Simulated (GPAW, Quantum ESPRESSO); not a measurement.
Consider Be2B (Fm-3m).

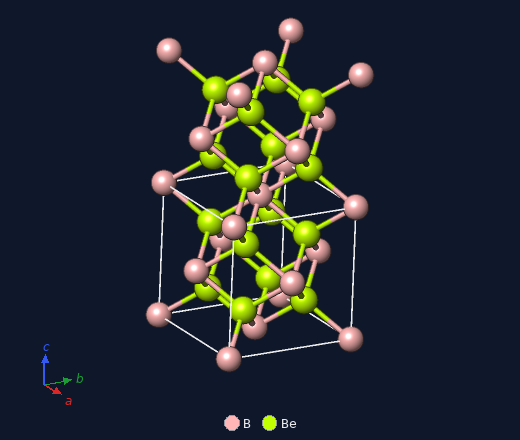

The structure (boron pink, beryllium green). 1×1×2 conventional cells are drawn. Some periodic images of atoms are drawn too.

```xyz
3
Lattice="0.0000 2.3350 2.3350 2.3350 0.0000 2.3350 2.3350 2.3350 0.0000" Properties=species:S:1:pos:R:3 pbc="T T T"
B     0.0000    0.0000    0.0000
Be    3.5025    3.5025    3.5025
Be    1.1675    1.1675    1.1675
```

Absorber: atom 1, with 8 Be at 2.02 Å (cubic, site symmetry m-3m). Method: Quantum ESPRESSO XSpectra, LDA, excited-electron core hole (neutral cell), 18-atom cell with 5.7 Å between holes, 6×6×6 k points, dipole transitions, Lorentzian half width 0.3 eV up to 4 eV, rising linearly to 2.5 eV at 25 eV.

Q: What does the B K edge look like?

Main maxima up to 24 eV above the zero (height): 0.3 eV (0.75), 6.2 eV (1.15) and 10.0 eV (1.79). A K edge sees empty p states on the absorber. The total-energy difference is 189.07 eV. One term is added: -5.56 eV, since the hole is spin-paired here and a spin-polarised one costs that much less in the free atom (computed apart). The photon energy is then 183.51 eV. The functional leaves an error in such absolute values: in the free atom LDA prices this hole 2.2 eV below PBE (computed apart), and PBE is itself good to a few eV.

The B K spectrum (energy from the energy zero of the input (xe0, at the border of filled and empty states); intensity scaled to a mean of 1 over the first 20 eV; the points at xe0, where the cut of filled states can leave a spike, are interpolated):

```csv
E (eV),intensity
-2.0,0.04
-0.5,0.17
1.0,0.56
2.5,0.16
4.0,0.20
5.5,1.03
7.0,1.07
8.5,1.48
10.0,1.79
11.5,1.70
13.0,1.56
14.5,1.24
16.0,0.90
17.5,0.71
19.0,0.63
20.5,0.54
22.0,0.53
23.5,0.57
25.0,0.58
26.5,0.54
28.0,0.49
29.5,0.49
31.0,0.53
```

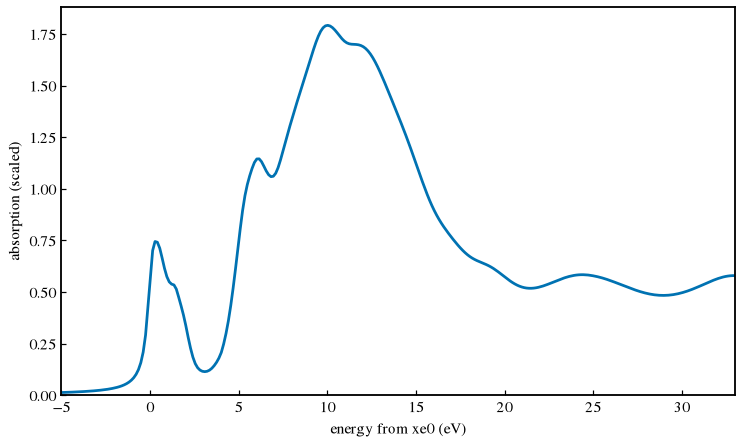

The B K edge.

The holes are only 5.7 Å apart, so the shape is probably not converged with cell size; no larger cell was run here. The structure is a published determination, not relaxed.

Run times and hardware (LDA, Be2B, cutoff 57 Ry), on shared hosts:

| program | run | atoms | k-mesh | core hole | hardware | wall time |
| --- | --- | --- | --- | --- | --- | --- |
| Quantum ESPRESSO's pw.x | SCF | 3 | 10×10×10 | – | 4 MPI ranks of Arm Neoverse V2 | 2.8 s |
| Quantum ESPRESSO's pw.x | SCF | 18 | 5×5×5 | XCH | 4 MPI ranks of Arm Neoverse V2 | 92 s |
| Quantum ESPRESSO's xspectra.x | a stored spectrum broadened anew | 18 | 6×6×6 | XCH | 1 thread of Arm Neoverse V2 | 5.5 s |

Each time is that of one step. Some steps read the files of earlier runs, which need not all be listed here.

[Banner, clock and machine lines of the logs are left out without a mark of their own.]

[Logs are printed without paths, hosts, clocks, repeated set-up lines and the standing remarks that a program may print on its own settings, such as how far it seeks lower states.]

[Hosts, paths, dates, database ids (printed as entryN), source tags and the programs' standing remarks are cut or masked in the printed files.]

[Lists of maxima count a maximum above −3 eV only where it reaches 4 % of the highest in the window and stands out from its surroundings by 2 % of it (1.5 % where it reaches 55 %); shoulders and weaker maxima are passed over, and of the rest the first, up to two pre-edge ones and the few strongest are named.]

[This study's Quantum ESPRESSO runs used version 7.5.]
